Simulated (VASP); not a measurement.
# YAlNi with SCAN: from relaxation to properties, part 6 of 6

Aim: relax YAlNi with SCAN, compute its properties on that cell and hold them against experiment. The start is a computed cell from the Materials Project.

VASP 6.6.1; SCAN, spin-polarised from a ferromagnetic start; plane waves and PAW (Y_sv, Al, Ni).

Still holding for the runs below: The k-mesh is coarse for a metal.

So far. Step 10 (Volume scan with SCAN, volume scale 1.02): The run ends at a pressure of -2.05 GPa, with forces up to 0.039 eV/Å.

### Step 11. Volume scan with SCAN, volume scale 1.04

INCAR reads:

```
SYSTEM = YAlNi
PREC = Accurate
ENCUT = 400
EDIFF = 1E-06
NELM = 100
ISMEAR = 1
SIGMA = 0.2
LREAL = .FALSE.
ALGO = Normal
METAGGA = SCAN
LASPH = .TRUE.
NBANDS = 51
ISPIN = 2
MAGMOM = 0 0 0 0 0 0 1 1 1
LMAXMIX = 4
LORBIT = 11
LWAVE = .FALSE.
LCHARG = .FALSE.
KPAR = 8
ISIF = 2
```

POSCAR reads:

```
YAlNi
1.0
    7.0429651764      0.0000000000      0.0000000000
   -3.5214825883      6.0993867608      0.0000000000
    0.0000000000      0.0000000000      3.8855015917
Y Al Ni
3 3 3
Direct
    0.0000000000      0.5827912795      0.0000000000
    0.5827912795      0.0000000000      0.0000000000
    0.4172087205      0.4172087205      0.0000000000
    0.2339160133      0.0000000000      0.5000000000
    0.7660839867      0.7660839867      0.5000000000
    0.0000000000      0.2339160133      0.5000000000
    0.6666666700      0.3333333300      0.5000000000
    0.0000000000      0.0000000000      0.0000000000
    0.3333333300      0.6666666700      0.5000000000
```

KPOINTS reads:

```
Automatic mesh
0
Gamma
4 4 6
0 0 0
```

The projector-augmented-wave data sets are Y_sv, Al and Ni (PBE family, release 64).

On the command line:

```console
$ mpirun -np 8 vasp_std
```

Log:

```text
[... set-up lines as in an earlier step ...]
 entering main loop
       N       E                     dE             d eps       ncg     rms          rms(c)
DAV:   1     0.375382190792E+03    0.37538E+03   -0.26481E+04  3264   0.122E+03
DAV:   2    -0.126214325244E+03   -0.50160E+03   -0.48075E+03  3309   0.348E+02
DAV:   3    -0.172759150071E+03   -0.46545E+02   -0.44247E+02  4446   0.103E+02
DAV:   4    -0.179831285289E+03   -0.70721E+01   -0.69005E+01  5968   0.273E+01
[...]
DAV:  21    -0.160796066281E+03   -0.79755E-05   -0.41158E-05  3530   0.350E-02    0.121E-02
DAV:  22    -0.160796069929E+03   -0.36475E-05   -0.17589E-05  3688   0.229E-02    0.469E-03
DAV:  23    -0.160796069795E+03    0.13318E-06   -0.96021E-06  3239   0.150E-02
   1 F= -.16079607E+03 E0= -.16079114E+03  d E =-.147913E-01  mag=    -0.0120
```

It took 1.8 min on 8 MPI ranks of AMD EPYC 9R45, shared host; peak memory 3.2 GiB; 14 min of CPU time.

OUTCAR, selected parts (step 11):

```text
  Total       -4.0100397     -4.0100397     -4.2546199      0.0000000      0.0000000      0.0000000
  in kB      -38.4919973    -38.4919973    -40.8396998      0.0000000      0.0000000      0.0000000
  external PRESSURE =     -39.2745648 kB  Pullay stress =       0.0000000 kB

 POSITION                                       TOTAL-FORCE (eV/Angst)
 -----------------------------------------------------------------------------------
     -2.05229      3.55467      0.00000        -0.028747      0.049792     -0.000000
      4.10458      0.00000      0.00000         0.057494      0.000000     -0.000000
      1.46919      2.54472      0.00000        -0.028747     -0.049792     -0.000000
      1.64746      0.00000      1.94275        -0.067130      0.000000      0.000000
      2.69775      4.67264      1.94275         0.033565      0.058137      0.000000
     -0.82373      1.42674      1.94275         0.033565     -0.058137     -0.000000
      3.52148      2.03313      1.94275        -0.000000      0.000000     -0.000000
      0.00000      0.00000      0.00000        -0.000000     -0.000000     -0.000000
     -0.00000      4.06626      1.94275        -0.000000     -0.000000     -0.000000
 -----------------------------------------------------------------------------------
    total drift:                                0.000089      0.000155      0.000005

  FREE ENERGIE OF THE ION-ELECTRON SYSTEM (eV)
  ---------------------------------------------------
  free  energy   TOTEN  =      -160.7960697953 eV

  energy  without entropy=     -160.7812785384  energy(sigma->0) =     -160.79113938

 magnetization (x)
# of ion       s       p       d       f       tot
--------------------------------------------------
    1       -0.000  -0.000  -0.001  -0.000  -0.001
    2       -0.000  -0.000  -0.001  -0.000  -0.001
    3       -0.000  -0.000  -0.001  -0.000  -0.001
    4       -0.000  -0.000   0.000   0.000  -0.000
    5       -0.000  -0.000   0.000   0.000  -0.000
    6       -0.000  -0.000   0.000   0.000  -0.000
    7        0.000  -0.001  -0.000   0.000  -0.001
    8       -0.001   0.000  -0.004   0.000  -0.004
    9        0.000  -0.001  -0.000   0.000  -0.001
--------------------------------------------------
tot         -0.000  -0.002  -0.006  -0.000  -0.008

[... 1 part as in an earlier step ...]

[... 2 further parts left out ...]
[key lines of the parts left out:]
E-fermi :   5.7889
```

The pressure falls from -2.05 to -3.93 GPa.

The run ends at a pressure of -3.93 GPa, with forces up to 0.067 eV/Å.

### Step 12. Volume scan with SCAN, volume scale 1.06

A prediction first. A parabola through the 6 pressures of evenly scaled cells so far, P = 0.01 -107.7 t +185 t² GPa with t = ln(V/V₁) and V₁ the volume at scale 1, gives -5.64 GPa at t = +0.0583.

INCAR is that of step 11.

POSCAR: that of step 11 with these lines changed.

```diff
@@ -2,5 +2,5 @@
 1.0
-    7.0429651764      0.0000000000      0.0000000000
-   -3.5214825883      6.0993867608      0.0000000000
-    0.0000000000      0.0000000000      3.8855015917
+    7.0878260368      0.0000000000      0.0000000000
+   -3.5439130184      6.1382374055      0.0000000000
+    0.0000000000      0.0000000000      3.9102506767
 Y Al Ni
```

KPOINTS is that of step 11.

On the command line:

```console
$ mpirun -np 8 vasp_std
```

Log:

```text
[... set-up lines as in an earlier step ...]
 entering main loop
       N       E                     dE             d eps       ncg     rms          rms(c)
DAV:   1     0.370213680428E+03    0.37021E+03   -0.26426E+04  3272   0.122E+03
DAV:   2    -0.127217683597E+03   -0.49743E+03   -0.47687E+03  3333   0.345E+02
DAV:   3    -0.172816952068E+03   -0.45599E+02   -0.43472E+02  4513   0.101E+02
DAV:   4    -0.179695538782E+03   -0.68786E+01   -0.67105E+01  6008   0.270E+01
[...]
DAV:  23    -0.160707476873E+03   -0.46046E-06   -0.23730E-05  3891   0.292E-02    0.767E-03
DAV:  24    -0.160707478133E+03   -0.12594E-05   -0.10309E-05  3223   0.152E-02    0.707E-03
DAV:  25    -0.160707478263E+03   -0.13070E-06   -0.60207E-07  2345   0.458E-03
   1 F= -.16070748E+03 E0= -.16070279E+03  d E =-.140712E-01  mag=    -0.0174
```

Wall time 2 min (8 MPI ranks); peak memory 3.2 GiB.

Parts of OUTCAR (step 12):

```text
  Total       -5.7097675     -5.7097675     -5.9588788      0.0000000     -0.0000000      0.0000000
  in kB      -53.7734225    -53.7734225    -56.1195014      0.0000000     -0.0000000      0.0000000
  external PRESSURE =     -54.5554488 kB  Pullay stress =       0.0000000 kB

 POSITION                                       TOTAL-FORCE (eV/Angst)
 -----------------------------------------------------------------------------------
     -2.06536      3.57731      0.00000        -0.038388      0.066490      0.000000
      4.13072      0.00000      0.00000         0.076776     -0.000000      0.000000
      1.47855      2.56093      0.00000        -0.038388     -0.066490      0.000000
      1.65796      0.00000      1.95513        -0.093224     -0.000000      0.000000
      2.71494      4.70241      1.95513         0.046612      0.080734     -0.000000
     -0.82898      1.43583      1.95513         0.046612     -0.080734      0.000000
      3.54391      2.04608      1.95513        -0.000000     -0.000000      0.000000
      0.00000      0.00000      0.00000         0.000000     -0.000000      0.000000
     -0.00000      4.09216      1.95513         0.000000     -0.000000      0.000000
 -----------------------------------------------------------------------------------
    total drift:                                0.000041      0.000070      0.000005

  FREE ENERGIE OF THE ION-ELECTRON SYSTEM (eV)
  ---------------------------------------------------
  free  energy   TOTEN  =      -160.7074782634 eV

  energy  without entropy=     -160.6934071044  energy(sigma->0) =     -160.70278788

 magnetization (x)
# of ion       s       p       d       f       tot
--------------------------------------------------
    1       -0.000  -0.000  -0.001  -0.000  -0.001
    2       -0.000  -0.000  -0.001  -0.000  -0.001
    3       -0.000  -0.000  -0.001  -0.000  -0.001
    4        0.000  -0.000   0.000   0.000  -0.000
    5        0.000  -0.000   0.000   0.000  -0.000
    6        0.000  -0.000   0.000   0.000  -0.000
    7        0.000  -0.001  -0.000   0.000  -0.001
    8       -0.001   0.001  -0.005   0.000  -0.006
    9        0.000  -0.001  -0.000   0.000  -0.001
--------------------------------------------------
tot         -0.000  -0.003  -0.009  -0.000  -0.012

[... 1 part as in an earlier step ...]

[... 2 further parts left out ...]
[key lines of the parts left out:]
E-fermi :   5.6356
```

The pressure falls from -3.93 to -5.46 GPa. The parabola predicted -5.64 GPa, -0.18 GPa off.

### Step 13. Side by side

Times are for 8 MPI ranks of AMD EPYC 9R45, shared host. Results by setting:

| no. | volume scale | energy above the lowest point (meV/atom) | pressure (GPa) | time | memory (GiB) |
| --- | --- | --- | --- | --- | --- |
| 1 | 0.94 | 24.29 | 7.373 | 2.1 min | 3.1 |
| 2 | 0.96 | 10.74 | 4.706 | 2.6 min | 3.1 |
| 3 | 0.98 | 2.79 | 2.282 | 2.5 min | 3.2 |
| 4 | 1 | 0 | -0.01472 | 2.4 min | 3.2 |
| 5 | 1.02 | 1.92 | -2.053 | 2 min | 3.2 |
| 6 | 1.04 | 8.09 | -3.927 | 1.8 min | 3.2 |
| 7 | 1.06 | 17.91 | -5.456 | 2 min | 3.2 |

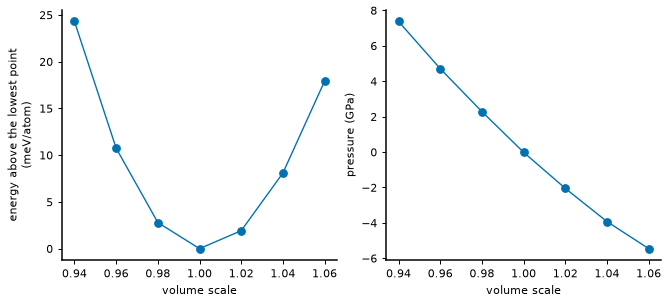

The series as plots.

### Step 14. Fit for SCAN

This step: Birch-Murnaghan fit, SCAN; plane waves and PAW (VASP 6.6.1).

This step runs nothing: it gathers the runs above.

Numbers from this step:

| Item | Value |
| --- | --- |
| pressure derivative of the bulk modulus | 4.085 |
| r.m.s. error of the fit | 3.26e-5 eV/atom |
| minimum inside the sampled range | yes |
| bulk modulus | 103.7 GPa |
| equilibrium volume of the fit | 17.86 Å³/atom |

The energy above the fitted minimum by volume:

| volume (Å³/atom) | energy above the fitted minimum (eV/atom) |
| --- | --- |
| 16.763 | 0.0243 |
| 17.119 | 0.0107 |
| 17.476 | 0.00276 |
| 17.832 | -2.4e-5 |
| 18.189 | 0.00190 |
| 18.546 | 0.00807 |
| 18.902 | 0.0179 |

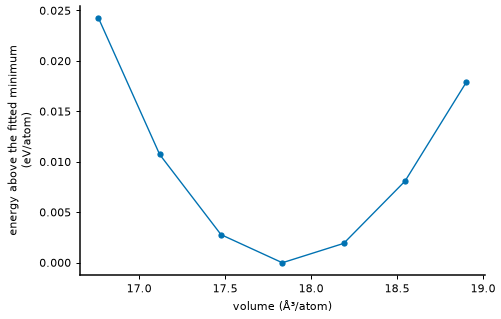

Energy above the fitted minimum against volume.

The fitted volume lies +0.15 % from the relaxed one. At a finite cutoff and mesh the minimum of the energy and the zero of the stress don't quite coincide, and the relaxation stops at a threshold. The atoms bear forces along the scan, since they were held; freeing them would lower the modulus.

### Step 15. Outcome

```
relaxed volume                            : 17.83 Å³/atom
relaxed conventional cell a, b, c         : 6.951, 6.951, 3.835 Å; angles 90.0, 90.0, 120.0°
space group after relaxing, within 0.02 Å : P-62m (No. 189)
moment of the cell (6×6×9 mesh)           : 0 μB
band gap                                  : none, a metal
DOS at the Fermi level                    : 6.52 states/eV/cell
bulk modulus from the fit                 : 104 GPa
volume from the fit                       : 17.9 Å³/atom
```

**Reading.** With SCAN, YAlNi relaxes to 17.83 Å³/atom in space group P-62m, comes out as a metal, loses the moments it was started with and has a bulk modulus of 104 GPa at fixed shape and positions, an upper bound. Band structure (SCAN): Of the bands kept, 6 cross the Fermi level on this path. Spin-orbit coupling is left out; it would split some degenerate bands. The k-sampling is coarse for a metal, so the Fermi level, moments, pressures and the shape of the cell carry errors. Only the typed magnetic starts were tried, so the magnetic ground state may differ and with it the other results. No search among competing phases was made, and a listed structure need not be the one stable at ambient conditions. All values are for a static lattice at zero temperature.

Calculation against experiment:

```
              quantity  measured            SCAN
lattice constant a (Å)    7.0451  6.951 (-1.3 %)
lattice constant c (Å)     3.845  3.835 (-0.3 %)
```

Measured values from pmc:8911309 (2022).

How well it matches: The lattice constant a is off by -1.3 %. The lattice constant c is off by -0.3 %. The magnetic state of these runs (no moments) need not be that of the sample, so the match is not graded. Zero-point motion and thermal expansion (measured at up to 300 K) are not in the computed lattice constants.

[Lines on the potential files, build, host, timing and source positions are cut from VASP's logs without a mark.]

[Logs are printed without paths, hosts, clocks, repeated set-up lines and the standing remarks that a program may print on its own settings, such as how far it seeks lower states.]

[Hosts, paths, dates, database ids (printed as entryN), source tags and the programs' standing remarks are cut or masked in the printed files.]

[A measured line is paired with the nearest computed mode of its activity, which favours agreement.]

[In band tables of VASP the shares of atoms and orbitals are scaled to a sum of 1 inside the atoms' spheres.]
